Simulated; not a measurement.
# CH4F2O2Sn: one molecule under many settings

Aim: run CH4F2O2Sn under a spread of inputs, and see what each costs and gives.

The runs use an electronic-structure code, Gaussian basis; the settings change from run to run.

## Step 1: The geometry

The structure was relaxed beforehand with PBE0-D4 in a triple-zeta def2 set. Sn takes a core potential in def2 sets; no spin-orbit term is included.

SMILES `C[O][Sn]([OH])([F])[F]`, 10 atoms, charge 0, spin multiplicity 1.

Atoms are counted from 1 here; the program's logs count them from 0.

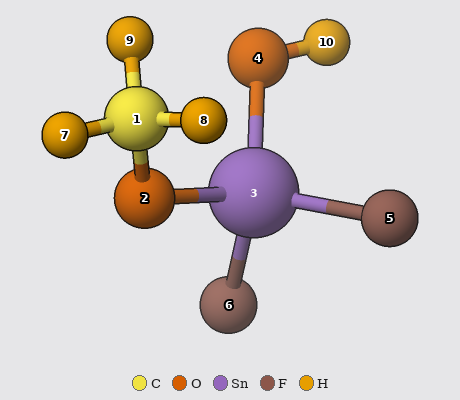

The structure; carbon yellow, oxygen orange, tin purple, fluorine brown, hydrogen amber; atoms are numbered from 1 in the order of the file.

## Step 2: HSE06/ANO-RCC-VTZP

This run has high accuracy, the search for lower states set to full.

in.yaml reads:

```yaml
crystal:
  periodic: [false, false, false]
  atoms:
    - {symbol: C, position_ang: [-0.221377, -1.747878, 0.213839]}
    - {symbol: O, position_ang: [-0.437262, -0.567080, 0.972632]}
    - {symbol: Sn, position_ang: [-0.145828, 1.165053, 0.197914]}
    - {symbol: O, position_ang: [1.600525, 1.320797, -0.610311]}
    - {symbol: F, position_ang: [-1.437463, 1.593098, -1.131453]}
    - {symbol: F, position_ang: [-0.398146, 2.433919, 1.575782]}
    - {symbol: H, position_ang: [-0.359752, -2.589842, 0.894606]}
    - {symbol: H, position_ang: [-0.942263, -1.842793, -0.604627]}
    - {symbol: H, position_ang: [0.792608, -1.797302, -0.195913]}
    - {symbol: H, position_ang: [1.632160, 1.980825, -1.309573]}
basis:
  gaussian: {orbitals: ANO-RCC-VTZP}
hamiltonian: {xc: {name: HSE06}}
accuracy: high
scf: {lower_state_search: full}
output: {forces: true}
```

Run with:

```
> dft run in.yaml --threads 2 --pin off --events-out ev --progress --plain --max-ram 32768MiB --backend cuda --devices 0, --max-vram 18GiB
```

The program printed, shortened:

```text
Functional definition: HSE06
  name "HSE06"
  cite "Heyd, Scuseria & Ernzerhof, J. Chem. Phys. 118, 8207 (2003) doi:10.1063/1.1564060"
  cite "Krukau, Vydrov, Izmaylov & Scuseria, J. Chem. Phys. 125, 224106 (2006) doi:10.1063/1.2404663"
  cite "Heyd & Scuseria, J. Chem. Phys. 120, 7274 (2004) doi:10.1063/1.1668634"
  cite "Ernzerhof & Perdew, J. Chem. Phys. 109, 3313 (1998) doi:10.1063/1.476928"
  cite "Perdew, Burke & Ernzerhof, Phys. Rev. Lett. 77, 3865 (1996) doi:10.1103/PhysRevLett.77.3865"
  parent pbe
[...]
  # The whole range is PBE's own exchange, as in plane waves. The composition of these papers is wPBEh.
[...]
5321 factors; integrals over basis functions are off by at most 4.8e-9 eV
156 factors; integrals over basis functions are off by at most 1.3e-9 eV
[...]
mean field -178696.79690809 eV, -6566.9861613332 hartree, gradient 2.3e-8 eV, S^2 0.000000; 2 other end points of the search recorded, 0 dependent functions left out
[...]
reference -178696.79691747 eV, -6566.9861616776 hartree; 47, 47 occupied and 227, 227 virtual orbitals, 5321 factors
Total energy: -178696.79691747 eV, -6566.9861616776 hartree
Relativity: scalar
Atom 0 at    -0.221377    -1.747878     0.213839 Å, force     0.002878    -0.053386    -0.023138 eV/Å
Atom 1 at    -0.437262    -0.567080     0.972632 Å, force    -0.004062    -0.026574     0.015122 eV/Å
Atom 2 at    -0.145828     1.165053     0.197914 Å, force    -0.017192     0.001621     0.011835 eV/Å
Atom 3 at     1.600525     1.320797    -0.610311 Å, force     0.045229     0.074297    -0.088644 eV/Å
Atom 4 at    -1.437463     1.593098    -1.131453 Å, force    -0.029038     0.009594    -0.023115 eV/Å
Atom 5 at    -0.398146     2.433919     1.575782 Å, force    -0.005776     0.022241     0.023894 eV/Å
Atom 6 at    -0.359752    -2.589842     0.894606 Å, force     0.004600     0.025300    -0.020542 eV/Å
Atom 7 at    -0.942263    -1.842793    -0.604627 Å, force     0.018584     0.004940     0.028247 eV/Å
Atom 8 at     0.792608    -1.797302    -0.195913 Å, force    -0.028907     0.001704     0.016629 eV/Å
Atom 9 at     1.632160     1.980825    -1.309573 Å, force     0.013683    -0.059737     0.059713 eV/Å
Dipole moment:     0.262196    -0.351695    -0.341996 e Å
```

Run time: 77 s. Hardware: 1 × H100 (card shared with other runs) with 2 threads of AMD EPYC 7R13, shared host; peak host memory 1.8 GiB.

Largest force 0.124 eV/Å, dipole 2.67 D.

## Step 3: wB97X-V/def2-mTZVP

This run has coordinates scaled by 1.12, finite nuclei, relativity set to none, the search for lower states set to off.

in.yaml reads:

```yaml
crystal:
  periodic: [false, false, false]
  atoms:
    - {symbol: C, position_ang: [-0.247943, -1.957623, 0.239500]}
    - {symbol: O, position_ang: [-0.489733, -0.635129, 1.089348]}
    - {symbol: Sn, position_ang: [-0.163328, 1.304860, 0.221663]}
    - {symbol: O, position_ang: [1.792588, 1.479293, -0.683548]}
    - {symbol: F, position_ang: [-1.609958, 1.784270, -1.267227]}
    - {symbol: F, position_ang: [-0.445924, 2.725989, 1.764876]}
    - {symbol: H, position_ang: [-0.402922, -2.900623, 1.001959]}
    - {symbol: H, position_ang: [-1.055335, -2.063928, -0.677182]}
    - {symbol: H, position_ang: [0.887721, -2.012978, -0.219423]}
    - {symbol: H, position_ang: [1.828019, 2.218524, -1.466722]}
basis:
  gaussian: {orbitals: def2-mTZVP, nuclear_model: gaussian}
hamiltonian: {xc: {name: wB97X-V}, pseudopotentials: {relativity: none}}
scf: {lower_state_search: off}
output: {forces: true}
```

Run with:

```
> dft run in.yaml --threads 2 --pin off --events-out ev --progress --plain --max-ram 32768MiB --backend cpu
```

The program printed, shortened:

```text
Functional definition: wB97X-V
  name "wB97X-V"
  cite "Mardirossian & Head-Gordon, Phys. Chem. Chem. Phys. 16, 9904 (2014) doi:10.1039/C3CP54374A"
  cite "Becke, J. Chem. Phys. 107, 8554 (1997) doi:10.1063/1.475007"
  cite "Vydrov & Van Voorhis, J. Chem. Phys. 133, 244103 (2010) doi:10.1063/1.3521275"
[...]
      + integral(e_c_pw_opposite_spin*poly(b97_u_opposite, cos0, cos1)) + vv10(b, c)
[...]
1341 factors; their error is unknown
385 factors; integrals over basis functions are off by at most 1.2e-5 eV
[...]
mean field -16460.52319267 eV, -604.9130699874 hartree, gradient 7.9e-6 eV, S^2 0.000000; 0 other end points of the search recorded, 0 dependent functions left out
[...]
reference -16460.52319007 eV, -604.9130698915 hartree; 33, 33 occupied and 120, 120 virtual orbitals, 1341 factors
Total energy: -16460.52319007 eV, -604.9130698915 hartree
[...]
Atom 1 at    -0.489733    -0.635129     1.089348 Å, force     0.895001    -0.218552    -2.701298 eV/Å
Atom 2 at    -0.163328     1.304860     0.221663 Å, force    -0.191949     0.213727    -0.269960 eV/Å
Atom 3 at     1.792588     1.479293    -0.683548 Å, force    -2.407149     2.169292    -1.358389 eV/Å
Atom 4 at    -1.609958     1.784270    -1.267227 Å, force     2.218734    -0.725807     2.293279 eV/Å
Atom 5 at    -0.445924     2.725989     1.764876 Å, force     0.450724    -2.295121    -2.462123 eV/Å
Atom 6 at    -0.402922    -2.900623     1.001959 Å, force     0.347124     2.774096    -1.769530 eV/Å
Atom 7 at    -1.055335    -2.063928    -0.677182 Å, force     2.065406     0.496010     2.500955 eV/Å
Atom 8 at     0.887721    -2.012978    -0.219423 Å, force    -2.978432     0.352632     1.309690 eV/Å
Atom 9 at     1.828019     2.218524    -1.466722 Å, force    -0.516144    -2.577342     2.882771 eV/Å
Dipole moment:     0.371196    -0.586177    -0.377859 e Å
Checks for a lower state left out: stability, starts, cluster_reference, orbital_swaps, neighbouring_geometries, increment
```

Run time: 7 s. Hardware: 2 threads of AMD EPYC 7R13, shared host.

Largest force 3.901 eV/Å, dipole 3.79 D.

## Step 4: PBE0/def2-SVPD

Options: D4 dispersion, the search for lower states set to off.

in.yaml reads:

```yaml
crystal:
  periodic: [false, false, false]
  atoms:
    - {symbol: C, position_ang: [-0.221377, -1.747878, 0.213839]}
    - {symbol: O, position_ang: [-0.437262, -0.567080, 0.972632]}
    - {symbol: Sn, position_ang: [-0.145828, 1.165053, 0.197914]}
    - {symbol: O, position_ang: [1.600525, 1.320797, -0.610311]}
    - {symbol: F, position_ang: [-1.437463, 1.593098, -1.131453]}
    - {symbol: F, position_ang: [-0.398146, 2.433919, 1.575782]}
    - {symbol: H, position_ang: [-0.359752, -2.589842, 0.894606]}
    - {symbol: H, position_ang: [-0.942263, -1.842793, -0.604627]}
    - {symbol: H, position_ang: [0.792608, -1.797302, -0.195913]}
    - {symbol: H, position_ang: [1.632160, 1.980825, -1.309573]}
basis:
  gaussian: {orbitals: def2-SVPD}
hamiltonian: {xc: {name: PBE0}, dispersion: d4}
scf: {lower_state_search: off}
```

Same command.

The program printed, shortened:

```text
Functional definition: PBE0
  name "PBE0"
  cite "Adamo & Barone, J. Chem. Phys. 110, 6158 (1999) doi:10.1063/1.478522"
  cite "Perdew, Burke & Ernzerhof, Phys. Rev. Lett. 77, 3865 (1996) doi:10.1103/PhysRevLett.77.3865"
  parent pbe
[...]
1580 factors; their error is unknown
[...]
mean field -16445.02668011 eV, -604.3435836547 hartree, gradient 5.5e-6 eV, S^2 0.000000; 0 other end points of the search recorded, 0 dependent functions left out
reference -16445.02671998 eV, -604.3435851199 hartree; 33, 33 occupied and 143, 143 virtual orbitals, 1580 factors
Total energy: -16445.19842802 eV, -604.3498952737 hartree
Checks for a lower state left out: stability, starts, cluster_reference, orbital_swaps, neighbouring_geometries, increment
```

Run time: 2.2 s. Hardware: 2 threads of AMD EPYC 7R13, shared host.

## Step 5: B3LYP/STO-3G

Options: charge +1, multiplicity 2, restricted open-shell orbitals.

Changes to in.yaml since step 4:

```diff
@@ -14,4 +14,6 @@
 basis:
-  gaussian: {orbitals: def2-SVPD}
-hamiltonian: {xc: {name: PBE0}, dispersion: d4}
-scf: {lower_state_search: off}
+  gaussian: {orbitals: STO-3G}
+total_charge: 1
+magnetization: {spin_polarized: false, initial_magnetization: 1}
+hamiltonian: {xc: {name: B3LYP}}
+output: {forces: true}
```

Same command.

The program printed, shortened:

```text
Functional definition: B3LYP
  name "B3LYP"
  cite "Stephens, Devlin, Chabalowski & Frisch, J. Phys. Chem. 98, 11623 (1994) doi:10.1021/j100096a001"
  cite "Becke, Phys. Rev. A 38, 3098 (1988) doi:10.1103/PhysRevA.38.3098"
  cite "Lee, Yang & Parr, Phys. Rev. B 37, 785 (1988) doi:10.1103/PhysRevB.37.785"
  cite "Vosko, Wilk & Nusair, Can. J. Phys. 58, 1200 (1980) doi:10.1139/p80-159"
[...]
789 factors; integrals over basis functions are off by at most 3.1e-5 eV
[...]
mean field -172798.85848685 eV, -6350.2409221187 hartree, gradient 1.6e-6 eV, S^2 0.750000; 22 other end points of the search recorded, 0 dependent functions left out
[...]
reference -172798.85868226 eV, -6350.2409293000 hartree; 47, 46 occupied and 9, 10 virtual orbitals, 789 factors
Total energy: -172798.85868226 eV, -6350.2409293000 hartree
Atom 0 at    -0.221377    -1.747878     0.213839 Å, force     0.289765    -1.335422     0.063469 eV/Å
Atom 1 at    -0.437262    -0.567080     0.972632 Å, force    -0.324410     0.166504     1.250108 eV/Å
Atom 2 at    -0.145828     1.165053     0.197914 Å, force    -0.879993     2.590871    -0.530181 eV/Å
Atom 3 at     1.600525     1.320797    -0.610311 Å, force     0.543796    -2.672358     2.431899 eV/Å
Atom 4 at    -1.437463     1.593098    -1.131453 Å, force     0.112565    -0.276323     0.018939 eV/Å
Atom 5 at    -0.398146     2.433919     1.575782 Å, force     0.135131    -0.214243     0.144500 eV/Å
Atom 6 at    -0.359752    -2.589842     0.894606 Å, force    -0.155619    -0.749983     0.333669 eV/Å
Atom 7 at    -0.942263    -1.842793    -0.604627 Å, force    -0.590129     0.007916    -0.664685 eV/Å
Atom 8 at     0.792608    -1.797302    -0.195913 Å, force     0.734387     0.059126    -0.437641 eV/Å
Atom 9 at     1.632160     1.980825    -1.309573 Å, force     0.134508     2.423912    -2.610076 eV/Å
Dipole moment:     0.277752    -0.549855    -0.357910 e Å
```

It took 25 s on 2 threads of AMD EPYC 7R13, shared host.

Largest force 3.654 eV/Å.

## Step 6: wB97/x2c-TZVPPall

Changes to in.yaml since step 5:

```diff
@@ -14,6 +14,3 @@
 basis:
-  gaussian: {orbitals: STO-3G}
-total_charge: 1
-magnetization: {spin_polarized: false, initial_magnetization: 1}
-hamiltonian: {xc: {name: B3LYP}}
-output: {forces: true}
+  gaussian: {orbitals: x2c-TZVPPall}
+hamiltonian: {xc: {name: wB97}}
```

Run with:

```
> dft run in.yaml --threads 2 --pin off --events-out ev --progress --plain --max-ram 32768MiB --backend cuda --devices 0, --max-vram 18GiB
```

The program printed, shortened:

```text
Functional definition: wB97
  name "wB97"
  cite "Chai & Head-Gordon, J. Chem. Phys. 128, 084106 (2008) doi:10.1063/1.2834918"
  cite "Becke, J. Chem. Phys. 107, 8554 (1997) doi:10.1063/1.475007"
[...]
  # The coefficients of nought are those of the uniform gas.
[...]
      + integral(e_c_pw_opposite_spin*poly(b97_u_opposite, 1, cos1, cos2, cos3, cos4))
1598 factors; their error is unknown
419 factors; integrals over basis functions are off by at most 1.5e-5 eV
[...]
mean field -178734.67022250 eV, -6568.3779799661 hartree, gradient 7.2e-5 eV, S^2 0.000000; 0 other end points of the search recorded, 0 dependent functions left out
reference -178734.67021243 eV, -6568.3779795959 hartree; 47, 47 occupied and 224, 224 virtual orbitals, 1598 factors
Total energy: -178734.67021243 eV, -6568.3779795959 hartree
Relativity: scalar
```

It took 5 s on 1 × H100 (card shared with other runs) with 2 threads of AMD EPYC 7R13, shared host; peak host memory 0.86 GiB.

(Continued in part 2 of 2.)
